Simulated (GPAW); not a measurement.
# S on a P site in ZrCu2P2: the S K absorption edge, part 2 of 3

Aim: near-edge spectra at the defect, next to it and farther off in S on a P site in ZrCu2P2.

GPAW 26.7.0; X-ray absorption from dipole matrix elements to empty bands, plane-wave PAW PBE.

So far. Step 3 (The field without a hole): The mesh shows no gap, so the system is treated as a metal and the core electron is put at the Fermi level (neutral cell).

## (5) Spectrum with XCH, S atom 10

The holes are 6.6 Å apart. In GPAW the data set carries the hole's charge, so charge=0 means a charged cell and charge=-1 a neutral one. The excited electron is kept in the cell, where it fills the lowest empty states and screens the hole. After the field has converged, empty bands are computed with the density fixed and the dipole matrix elements are summed.

The absorber has 3 Cu at 2.37 Å, 1 Cu at 2.50 Å and 3 Zr at 2.73 Å (7-fold; the defect atom itself).

Contents of xas.py:

```python
import numpy as np
from ase import Atoms
from ase.parallel import parprint, paropen
from gpaw import GPAW, PW, FermiDirac, Mixer, MixerDif, setup_paths
from gpaw.test import gen
setup_paths.insert(0, '.')
gen('S', name='fch1s', xcname='PBE', corehole=(1, 0, 1), write_xml=True)
from gpaw.mpi import world
world.barrier()

atoms = Atoms('Zr3Cu6SP5',
    cell=[[5.69573091, 3.28843177, 0],
     [0, -6.57686354, 0],
     [1.89857697, 3.28843177, -6.15259226]],
    scaled_positions=[[0.9979289, 0.0114165, 0.0039406],
     [0.3428796, 0.6687373, 0.0039404],
     [0.6552476, 0.3237849, 0.0039422],
     [0.2165394, 0.4501254, 0.3503738],
     [0.546311, 0.1203546, 0.3610586],
     [0.8809613, 0.7857001, 0.357102],
     [0.4635729, 0.8870399, 0.6357444],
     [0.7796294, 0.5456045, 0.6357449],
     [0.1210655, 0.2030987, 0.635745],
     [0.0812438, 0.5854273, 0.7562759],
     [0.4160157, 0.2506534, 0.7519594],
     [0.7491073, 0.9175634, 0.7526871],
     [0.5845614, 0.7502818, 0.2504709],
     [0.9163827, 0.4180853, 0.2504709],
     [0.2485783, 0.0821019, 0.250471]],
    magmoms=[0.0, 0.0, 0.0, 0.0, 0.0, 0.0, 0.0, 0.0, 0.0, 0.5, 0.0, 0.0, 0.0, 0.0, 0.0],
    pbc=True)
atoms.calc = calc = GPAW(legacy_gpaw=True, mode=PW(400, force_complex_dtype=True), xc='PBE', setups={9: 'fch1s'},
    kpts={'size': (3, 3, 3), 'gamma': True}, occupations=FermiDirac(0.1),
    charge=-1, mixer=MixerDif(0.05, 8, 50), maxiter=150,
    convergence={'density': 0.0001, 'eigenstates': 1e-6}, txt='scf.txt')
energy = atoms.get_potential_energy() + calc.get_reference_energy()
ef = calc.get_fermi_level()
out = dict(energy=energy, fermi=ef, forces=atoms.get_forces().tolist(), magmoms=atoms.get_magnetic_moments().tolist())
parprint(f'all-electron energy {energy:.4f} eV, Fermi level {ef:.4f} eV')
ev = np.array([[calc.get_eigenvalues(k, s) for k in range(len(calc.get_ibz_k_points()))] for s in range(calc.get_number_of_spins())])
out['homo'], out['lumo'], out['counts'] = ev[ev < ef].max(), ev[ev > ef].min(), sorted(set((ev < ef).sum((0, 2)).tolist()))
out['filled'] = (ev[:, 0] < ef).sum(1).tolist()

from ase.units import Ha
from gpaw.xas import dipole_matrix_elements
nb = int(calc.get_number_of_electrons() / 2) + 124
top, nb = nb, nb + 8 + nb // 12
nscf = calc.fixed_density(kpts={'size': (4, 4, 4), 'gamma': True}, nbands=nb,
    convergence={'bands': top, 'eigenstates': 5e-3}, maxiter=60, txt='nscf.txt')
cell = atoms.cell.array
ops = [cell.T @ U.T @ np.linalg.inv(cell.T) for U in nscf.wfs.kd.symmetry.op_scc]
E = np.arange(-6, 28, 0.1)
fwhm = np.interp(E, [4, 25], [0.9, 3.5])
Y, X, zero, highest = 0, 0, 1e9, 1e9
for spin in range(nscf.get_number_of_spins()):
    wfs = nscf.wfs
    mine = wfs.bd.get_slice()  # this rank's bands
    A = dipole_matrix_elements(wfs.setups[9])
    eps = np.zeros((wfs.kd.nibzkpts, nb))
    d = np.zeros((3, A.shape[1], wfs.kd.nibzkpts, nb), complex)
    for kpt in wfs.kpt_u:
        if kpt.s == spin and 9 in kpt.P_ani:
            eps[kpt.k, mine] = kpt.eps_n * Ha
            d[:, :, kpt.k, mine] = (kpt.weight * wfs.nspins / 2) ** 0.5 * np.inner(A, kpt.P_ani[9])
    world.sum(eps)
    world.sum(d)
    T = np.einsum('amkn,bmkn->abkn', d, d.conj()).real
    T = sum(np.einsum('ai,ijkn,bj->abkn', R, T, R) for R in ops) / len(ops)
    empty = eps > ef
    zero, highest = min(zero, eps[empty].min()), min(highest, eps[:, top - 1].min())
    lines = [(eps, T, empty)] if spin == 0 else lines + [(eps, T, empty)]
for eps, T, empty in lines:
    f = np.einsum('aakn->akn', T).reshape(3, -1)
    x = eps.ravel() - zero
    w = np.interp(x, E, fwhm) / 2.35482
    g = np.exp(-0.5 * ((E[:, None] - x) / w) ** 2) / (w * (2 * np.pi) ** 0.5)
    Y = Y + (f * empty.ravel()) @ g.T
    X = X + (f * ~empty.ravel()) @ g.T
out.update(E=E.round(2).tolist(), xas=Y.tolist(), xes=X.tolist(), zero=zero, valid=highest - zero, nk=len(eps), nb=nb)
for i in range(0, len(E), 10):
    parprint(f'{E[i]:7.2f}', *(f'{v:10.3e}' for v in Y[:, i]))
import json
with paropen('out.json', 'w') as f:
    json.dump(out, f)
```

Launch:

```sh
> OMP_NUM_THREADS=1 mpirun -n 4 gpaw python xas.py
```

Numbers of over 12 decimals in the logs are rounded to 6 here.

The log of the run:

```text
Input parameters:
  charge: -1
  convergence: {density: 0.0001,
                eigenstates: 1e-06}
  kpts: {gamma: True,
         size: (3, 3, 3)}
  maxiter: 150
  mixer: {backend: pulay,
          beta: 0.05,
          method: difference,
          nmaxold: 8,
          weight: 50}
  mode: {ecut: 400.0,
         force_complex_dtype: True,
         name: pw}
  occupations: {fixmagmom: False,
                name: fermi-dirac,
                width: 0.1}
  setups: {9: fch1s}
  xc: PBE

Initialize ...

[... PAW data sets ...]

Reference energy: -618687.467114  # eV

Spin-polarized calculation.
Initial magnetic moment: 0.500000

[... convergence settings ...]
Symmetries present (total): 1
  [... symmetry matrices ...]

27 k-points: 3 x 3 x 3 Monkhorst-Pack grid
14 k-points in the irreducible part of the Brillouin zone
       k-points in crystal coordinates                weights
   0:     0.00000000    0.00000000    0.00000000          1/27
   1:     0.00000000    0.00000000    0.33333333          2/27
   2:     0.00000000    0.33333333   -0.33333333          2/27
   3:     0.00000000    0.33333333    0.00000000          2/27
   4:     0.00000000    0.33333333    0.33333333          2/27
   5:     0.33333333   -0.33333333   -0.33333333          2/27
   6:     0.33333333   -0.33333333    0.00000000          2/27
   7:     0.33333333   -0.33333333    0.33333333          2/27
   8:     0.33333333    0.00000000   -0.33333333          2/27
   9:     0.33333333    0.00000000    0.00000000          2/27
          ...
  13:     0.33333333    0.33333333    0.33333333          2/27

Wave functions: Plane wave expansion
  Cutoff energy: 400.000 eV
  Number of coefficients (min, max): 4173, 4192
  Pulay-stress correction: 0.000000 eV/Ang^3 (de/decut=0.000000)
  Using FFTW library
  Wavefunction extrapolation:
    Improved wavefunction reuse through dual PAW basis

Occupation numbers: Fermi-Dirac:
  width: 0.1000  # eV

Eigensolver
   Davidson(niter=2)

Densities:
  Coarse grid: 32*32*35 grid
  Fine grid: 64*64*70 grid
  Total Charge: 0.000000

Density mixing:
  Method: difference
  Backend: pulay
  Linear mixing parameter: 0.05
  old densities: 8
  Width of damping distribution: 1.1
  Damping of long wavelength oscillations: 50

[... Hamiltonian set-up ...]
Number of atoms: 15
Number of atomic orbitals: 117
Number of bands in calculation: 85
Number of valence electrons: 134
Bands to converge: occupied

... initialized

Initializing position-dependent things.

Density initialized from atomic densities
Creating initial wave functions:
  85 bands from LCAO basis set

                    Zr

             Zr
       Zr P    Cu  P

        Cu  P     Cu
          Cu   P   Cu

        S   Cu    P

Atomic positions and initial magnetic moments

Positions:
   0 Zr     5.691416    3.219495   -0.024245    ( 0.0000,  0.0000,  0.0000)
   1 Zr     1.960431   -3.257700   -0.024244    ( 0.0000,  0.0000,  0.0000)
   2 Zr     3.739599    0.038212   -0.024255    ( 0.0000,  0.0000,  0.0000)
   3 Cu     1.898562   -1.096158   -2.155707    ( 0.0000,  0.0000,  0.0000)
   4 Cu     3.797138    2.192267   -2.221446    ( 0.0000,  0.0000,  0.0000)
   5 Cu     5.695704   -1.096156   -2.197103    ( 0.0000,  0.0000,  0.0000)
   6 Cu     3.847396   -2.218910   -3.911476    ( 0.0000,  0.0000,  0.0000)
[...]
12 P      3.805043   -2.188554   -1.541045    ( 0.0000,  0.0000,  0.0000)
  13 P      5.695008    1.087428   -1.541045    ( 0.0000,  0.0000,  0.0000)
  14 P      1.891374    1.101117   -1.541046    ( 0.0000,  0.0000,  0.0000)

Unit cell:
           periodic     x           y           z      points  spacing
  1. axis:    yes    5.695731    3.288432    0.000000    32     0.1701
  2. axis:    yes    0.000000   -6.576864    0.000000    32     0.1701
  3. axis:    yes    1.898577    3.288432   -6.152592    35     0.1758

[...]
iter:  15  -111.151183c  -4.23  -3.33    -0.0582
iter:  16  -111.150893c  -4.93  -3.41    -0.0582
iter:  17  -111.150883c  -5.32  -3.89    -0.0582
iter:  18  -111.150854c  -6.13c -4.08c   -0.0581

Converged after 18 iterations.

Dipole moment: (-2.062499, 0.158384, 2.466392) |e|*Ang

Total magnetic moment: (0.000000, 0.000000, -0.058134)
Local magnetic moments:
   0 Zr ( 0.000000,  0.000000, -0.005634)
   1 Zr ( 0.000000,  0.000000, -0.005634)
   2 Zr ( 0.000000,  0.000000, -0.005634)
   3 Cu ( 0.000000,  0.000000, -0.000650)
   4 Cu ( 0.000000,  0.000000, -0.000443)
   5 Cu ( 0.000000,  0.000000, -0.000628)
   6 Cu ( 0.000000,  0.000000, -0.000793)
   7 Cu ( 0.000000,  0.000000, -0.000793)
   8 Cu ( 0.000000,  0.000000, -0.000793)
   9 S  ( 0.000000,  0.000000, -0.040827)
  10 P  ( 0.000000,  0.000000,  0.000617)
  11 P  ( 0.000000,  0.000000,  0.000624)
  12 P  ( 0.000000,  0.000000,  0.000362)
  13 P  ( 0.000000,  0.000000,  0.000362)
  14 P  ( 0.000000,  0.000000,  0.000362)

Energy contributions relative to reference atoms: (reference = -618687.467114)

Kinetic:        +20.055009
Potential:      -31.413597
External:        +0.000000
XC:            -101.460469
Entropy (-ST):   -0.191887
Local:           +1.764147
SIC:             +0.000000
--------------------------
Free energy:   -111.246797
Extrapolated:  -111.150854

Spin contamination: 0.264454 electrons
Showing only first 2 kpts
                      Up                     Down
 Kpt  Band  Eigenvalues  Occupancy  Eigenvalues  Occupancy
  0    65      9.24816    0.98034      9.21730    0.98548
  0    66      9.50753    0.78842      9.49970    0.80118
  0    67      9.67784    0.40428      9.67266    0.41680
  0    68      9.67790    0.40412      9.67272    0.41666

  1    65      9.00532    0.99823      8.98884    0.99850
  1    66      9.79638    0.17178      9.79034    0.18053
  1    67      9.79813    0.16930      9.79236    0.17757
  1    68     10.04116    0.01762      9.99764    0.02697

Fermi level: 9.63907

No gap
No difference between direct/indirect transitions

Forces in eV/Ang:
  0 Zr   -0.06892   -0.86686   -0.42658
  1 Zr    0.78518    0.37371   -0.42654
  2 Zr   -0.71630    0.49316   -0.42660
  3 Cu   -0.00006   -0.00000    0.80657
  4 Cu   -0.00004   -0.00003   -0.04456
  5 Cu   -0.00004   -0.00001    0.06915
  6 Cu    0.70528   -0.39714    0.33114
[...]
12 P    -0.14539   -0.00769   -0.07925
 13 P     0.06601    0.12970   -0.07926
 14 P     0.07928   -0.12204   -0.07926
Scalar-relativistic atomic PBE calculation for S (Sulfur, Z=16)
Core hole in 1s state (1s occupation: 1.0)
450 radial gridpoints.
|------------------------------------------------|
|------------------------------------------------|
[... the atom generator's iteration count ...]

Energy contributions:
-------------------------
Kinetic:     +308.185547
XC:           -20.950884
Potential:   -594.586668
-------------------------
Total:       -307.352006

state      eigenvalue         ekin         rmax
-----------------------------------------------
1s^1.0 :   -94.934283   126.064227        0.062
2s^2.0 :    -9.388817    20.721762        0.372
2p^6.0 :    -7.534702    20.423216        0.303
3s^2.0 :    -1.143740     3.483173        1.293
3p^4.0 :    -0.718992     2.793039        1.390
-----------------------------------------------
(units: Bohr and Hartree)

Generating PAW setup
Kinetic energy of the core from tauc = 290.824512
Cutoffs:
rc(s)=1.840
rc(p)=1.850
rc(d)=1.700
rc(vbar)=1.720
rc(comp)=1.430
rc(nct)=1.850

Kinetic energy of the core states: 290.047046
Charge: 1.0
Core electrons: 9.0
Valence electrons: 6.0
Pseudo-core charge: 0.024184
Shape function alpha=4.890
Pseudo-electron charge 6.375793
state    eigenvalue         norm
--------------------------------
3s(2) :    -1.143740     1.241181
*s    :    -0.143740
3p(4) :    -0.718992     0.967312
*p    :     0.281008
*d    :     0.000000
--------------------------------

Diagonalizing with gridspacing h=0.050

state   all-electron     PAW
-------------------------------
3s:      -1.143740    -1.144551
3p:      -0.718992    -0.719674
*d:                   -0.150764
*f:                   -0.016520
-------------------------------
all-electron energy -618798.6180 eV, Fermi level 9.6391 eV
  -6.00  6.561e-61  6.562e-61  1.257e-60
  -5.00  1.638e-44  1.638e-44  3.122e-44
  -4.00  4.471e-31  4.471e-31  8.470e-31
  -3.00  1.364e-20  1.364e-20  2.550e-20
  -2.00  4.917e-13  4.917e-13  8.792e-13
  -1.00  2.441e-08  2.441e-08  3.720e-08
  -0.00  2.624e-06  2.624e-06  2.556e-06
[...]
25.00  4.303e-06  4.303e-06  4.099e-06
  26.00  5.152e-06  5.152e-06  4.746e-06
  27.00  6.096e-06  6.098e-06  5.571e-06
```

Elapsed: 3.2 min, on 4 MPI ranks of AMD EPYC 9R14 (Zen 4), shared host; peak memory 0.91 GiB; 13 min of CPU time.

The S K spectrum, S atom 10, excited-electron core hole (neutral cell) (energy from the lowest empty level; intensity scaled to a mean of 1 over the first 20 eV):

```tsv
E (eV)	isotropic	ε ∥ x	ε ∥ z
-2.0	0.00	0.00	0.00
-0.5	0.11	0.10	0.13
1.0	1.18	1.21	1.11
2.5	1.00	0.94	1.12
4.0	1.49	1.51	1.46
5.5	1.62	1.77	1.31
7.0	1.31	1.32	1.29
8.5	0.98	0.97	1.01
10.0	0.80	0.80	0.80
11.5	0.80	0.75	0.90
13.0	0.79	0.77	0.83
14.5	0.83	0.84	0.80
16.0	0.80	0.84	0.73
17.5	0.76	0.79	0.71
19.0	0.71	0.69	0.76
20.5	0.69	0.68	0.72
22.0	0.70	0.71	0.69
23.5	0.73	0.73	0.73
25.0	0.83	0.84	0.80
```

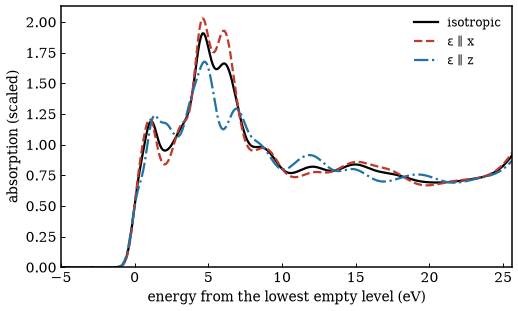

The S K edge, S atom 10, excited-electron core hole (neutral cell): main maxima at 1.1, 4.6 and 6.1 eV.

Main maxima below 24 eV (height): 1.1 eV (1.19), 4.6 eV (1.91), 6.1 eV (1.66) and 15.0 eV (0.84). A K edge sees empty p states; the first features are S p mixed into the empty d states of the Zr neighbours, and the broad ones above probably into the cations' higher empty bands.

The total-energy difference is 2467.11 eV. The functional leaves an error of a few eV in such absolute values.

## (6) Reference energy of the cell

The absorbing element, whose data set is made anew, changes for the next run, so it gets a reference energy of its own.

Contents of scf.py:

```python
import numpy as np
from ase import Atoms
from ase.parallel import parprint, paropen
from gpaw import GPAW, PW, FermiDirac, Mixer, MixerDif, setup_paths
from gpaw.test import gen
setup_paths.insert(0, '.')
gen('Cu', name='nch1s', xcname='PBE', corehole=(1, 0, 0), write_xml=True)
from gpaw.mpi import world
world.barrier()

atoms = Atoms('Zr3Cu6SP5',
    cell=[[5.69573091, 3.28843177, 0],
     [0, -6.57686354, 0],
     [1.89857697, 3.28843177, -6.15259226]],
    scaled_positions=[[0.9979289, 0.0114165, 0.0039406],
     [0.3428796, 0.6687373, 0.0039404],
     [0.6552476, 0.3237849, 0.0039422],
     [0.2165394, 0.4501254, 0.3503738],
     [0.546311, 0.1203546, 0.3610586],
     [0.8809613, 0.7857001, 0.357102],
     [0.4635729, 0.8870399, 0.6357444],
     [0.7796294, 0.5456045, 0.6357449],
     [0.1210655, 0.2030987, 0.635745],
     [0.0812438, 0.5854273, 0.7562759],
     [0.4160157, 0.2506534, 0.7519594],
     [0.7491073, 0.9175634, 0.7526871],
     [0.5845614, 0.7502818, 0.2504709],
     [0.9163827, 0.4180853, 0.2504709],
     [0.2485783, 0.0821019, 0.250471]],
    magmoms=[0.0, 0.0, 0.0, 0.0, 0.0, 0.0, 0.0, 0.0, 0.0, 0.5, 0.0, 0.0, 0.0, 0.0, 0.0],
    pbc=True)
atoms.calc = calc = GPAW(legacy_gpaw=True, mode=PW(400, force_complex_dtype=True), xc='PBE', setups={8: 'nch1s'},
    kpts={'size': (3, 3, 3), 'gamma': True}, occupations=FermiDirac(0.1),
    charge=0, mixer=MixerDif(0.05, 8, 50), maxiter=150,
    convergence={'density': 0.0001, 'eigenstates': 1e-6}, txt='scf.txt')
energy = atoms.get_potential_energy() + calc.get_reference_energy()
ef = calc.get_fermi_level()
out = dict(energy=energy, fermi=ef, forces=atoms.get_forces().tolist(), magmoms=atoms.get_magnetic_moments().tolist())
parprint(f'all-electron energy {energy:.4f} eV, Fermi level {ef:.4f} eV')
ev = np.array([[calc.get_eigenvalues(k, s) for k in range(len(calc.get_ibz_k_points()))] for s in range(calc.get_number_of_spins())])
out['homo'], out['lumo'], out['counts'] = ev[ev < ef].max(), ev[ev > ef].min(), sorted(set((ev < ef).sum((0, 2)).tolist()))
out['filled'] = (ev[:, 0] < ef).sum(1).tolist()
import json
with paropen('out.json', 'w') as f:
    json.dump(out, f)
```

Launch:

```sh
> OMP_NUM_THREADS=1 mpirun -n 4 gpaw python scf.py
```

The log of the run:

```text
Input parameters:
  convergence: {density: 0.0001,
                eigenstates: 1e-06}
  kpts: {gamma: True,
         size: (3, 3, 3)}
  maxiter: 150
  mixer: {backend: pulay,
          beta: 0.05,
          method: difference,
          nmaxold: 8,
          weight: 50}
  mode: {ecut: 400.0,
         force_complex_dtype: True,
         name: pw}
  occupations: {fixmagmom: False,
                name: fermi-dirac,
[...]
*s    :     0.830641
4p(0) :    -0.025646     1.001365
*p    :     0.974354
3d(10):    -0.185175     0.276023
*d    :     0.814825
--------------------------------

Diagonalizing with gridspacing h=0.050

state   all-electron     PAW
-------------------------------
4s:      -0.169359    -0.169444
4p:      -0.025646    -0.025509
3d:      -0.185175    -0.185614
*f:                    0.070264
-------------------------------
all-electron energy -621265.7326 eV, Fermi level 9.4947 eV
[key lines of the parts left out:]
Converged after 17 iterations.
Dipole moment: (-1.624523, 0.421377, 2.688308) |e|*Ang
Free energy:    -84.180579
Fermi level: 9.49474
```

Elapsed: 59 s, on 4 MPI ranks; peak memory 0.53 GiB.

Reference energy: -621265.733 eV with the cores included.

(Part 2 of 3 ends here.)

[Banner, clock and machine lines of the logs are left out without a mark of their own.]

[Logs are printed without paths, hosts, clocks, repeated set-up lines and the standing remarks that a program may print on its own settings, such as how far it seeks lower states.]

[Hosts, paths, dates, database ids (printed as entryN), source tags and the programs' standing remarks are cut or masked in the printed files.]

[Lists of maxima count a maximum above −3 eV only where it reaches 4 % of the highest in the window and stands out from its surroundings by 2 % of it (1.5 % where it reaches 55 %); shoulders and weaker maxima are passed over, and of the rest the first, up to two pre-edge ones and the few strongest are named.]
